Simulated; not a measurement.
Single-point calculation of CH2O2

CH2O2, computed with RKS wB97M-V/def2-TZVPPD.

The input adds 2 ghost centres (basis functions without nuclei or electrons, not drawn) at the places of a partner molecule, so the energy is that in the basis of the pair. The geometry: rigid move from PBE0-D4/def2-TZVP.

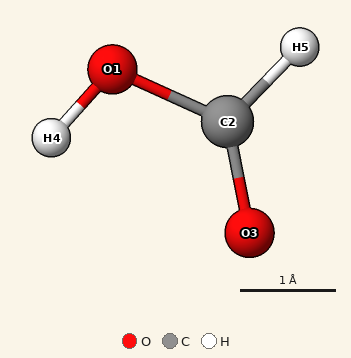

Fig. 1: The input geometry (ball-and-stick view, seen on its broad side; atoms are numbered from 1 in the order of the input). Bond lengths as drawn: C–H 1.10 Å, C–O 1.20 to 1.33 Å and H–O 0.97 Å.

### The input
```yaml
crystal:
  periodic: [false, false, false]
  atoms:
    - {symbol: O, position_ang: [-0.575752, 0.458024, 3.126268]}
    - {symbol: C, position_ang: [0.696481, 0.519616, 3.516790]}
    - {symbol: O, position_ang: [1.645937, 0.417217, 2.797223]}
    - {symbol: H, position_ang: [-0.582611, 0.317067, 2.165396]}
    - {symbol: H, position_ang: [0.747307, 0.679138, 4.603421]}
basis:
  gaussian:
    orbitals: "def2-TZVPPD.json"
    ghost_atoms:
      - {symbol: N, position_ang: [-0.528071, -0.321616, -2.174354]}
      - {symbol: N, position_ang: [-0.108523, -0.466551, -3.168311]}
hamiltonian: {xc: {name: wB97M-V}}
```

Hardware: 4 threads of Intel Xeon, 31 GiB of memory available, shared host.

Run as:
```bash
dft run in.yaml --threads 4 --pin off --events-out ev --progress --plain --max-ram 9574MiB
```

### Output
```
Functional definition: wB97M-V
  name "wB97M-V"
  cite "Mardirossian & Head-Gordon, J. Chem. Phys. 144, 214110 (2016) doi:10.1063/1.4952647"
  cite "Becke, J. Chem. Phys. 107, 8554 (1997) doi:10.1063/1.475007"
  cite "Vydrov & Van Voorhis, J. Chem. Phys. 133, 244103 (2010) doi:10.1063/1.3521275"
  # Of w^i u^j: cxij and so on, Table III.
  parameter omega = 0.3/bohr
  parameter cx = 0.15
  parameter cx01 = 1.007
  parameter cx10 = 0.259
  parameter css00 = 0.443
  parameter css04 = -1.437
  parameter css10 = -4.535
  parameter css20 = -3.390
  parameter css43 = 4.278
  parameter cos00 = 1.000
  parameter cos10 = 1.358
  parameter cos20 = 2.924
  parameter cos21 = -8.812
  parameter cos60 = -1.390
  parameter cos61 = 9.142
  parameter b = 6.0
  parameter c = 0.01
  gx(w, u) = 1 - cx + cx01*u + cx10*w
  gss(w, u) = css00 + css04*u^4 + css10*w + css20*w^2 + css43*w^4*u^3
  gos(w, u) = cos00 + cos10*w + (cos20 + cos21*u)*w^2 + (cos60 + cos61*u)*w^6
  exchange = spin_sum(e_x_unif_sr(omega)*gx(b97_w, b97_u_x)) + cx*exact_x_sr(omega) + exact_x_lr(omega)
  correlation = spin_sum(e_c_pw_mod_same_spin*gss(b97_w, b97_u_same))
      + integral(e_c_pw_mod_opposite_spin*gos(b97_w_opposite, b97_u_opposite)) + vv10(b, c)
1014 factors; their error is unknown
275 factors; integrals over basis functions are off by at most 7.1e-5 eV
mean field evaluation 1: about -5160.3293 eV, gradient 5.1e1 eV
mean field evaluation 2: about -5159.2654 eV, gradient 5.9e1 eV
mean field evaluation 4: about -5164.4781 eV, gradient 2.9e0 eV
mean field evaluation 8: about -5164.4971 eV, gradient 1.5e-1 eV
mean field evaluation 16: about -5164.4984 eV, gradient 3.9e-5 eV
mean field -5164.49838520 eV, -189.7918150335 hartree, gradient 3.9e-5 eV, S^2 0.000000; 0 other end points of the search recorded, 0 dependent functions left out
reference -5164.49844376 eV, -189.7918171854 hartree; 12, 12 occupied and 213, 213 virtual orbitals, 1014 factors
Total energy: -5164.49844376 eV, -189.7918171854 hartree
```

### Summary

```json
{"quantity": "outcome", "value": "converged"}
{"quantity": "total energy", "value": "−5164.4984 eV"}
{"quantity": "SCF solution under orbital rotations", "value": "stable"}
{"quantity": "wall time", "value": "2.3 s (CPU time 7.9 s)"}
{"quantity": "peak memory", "value": "0.44 GiB"}
```
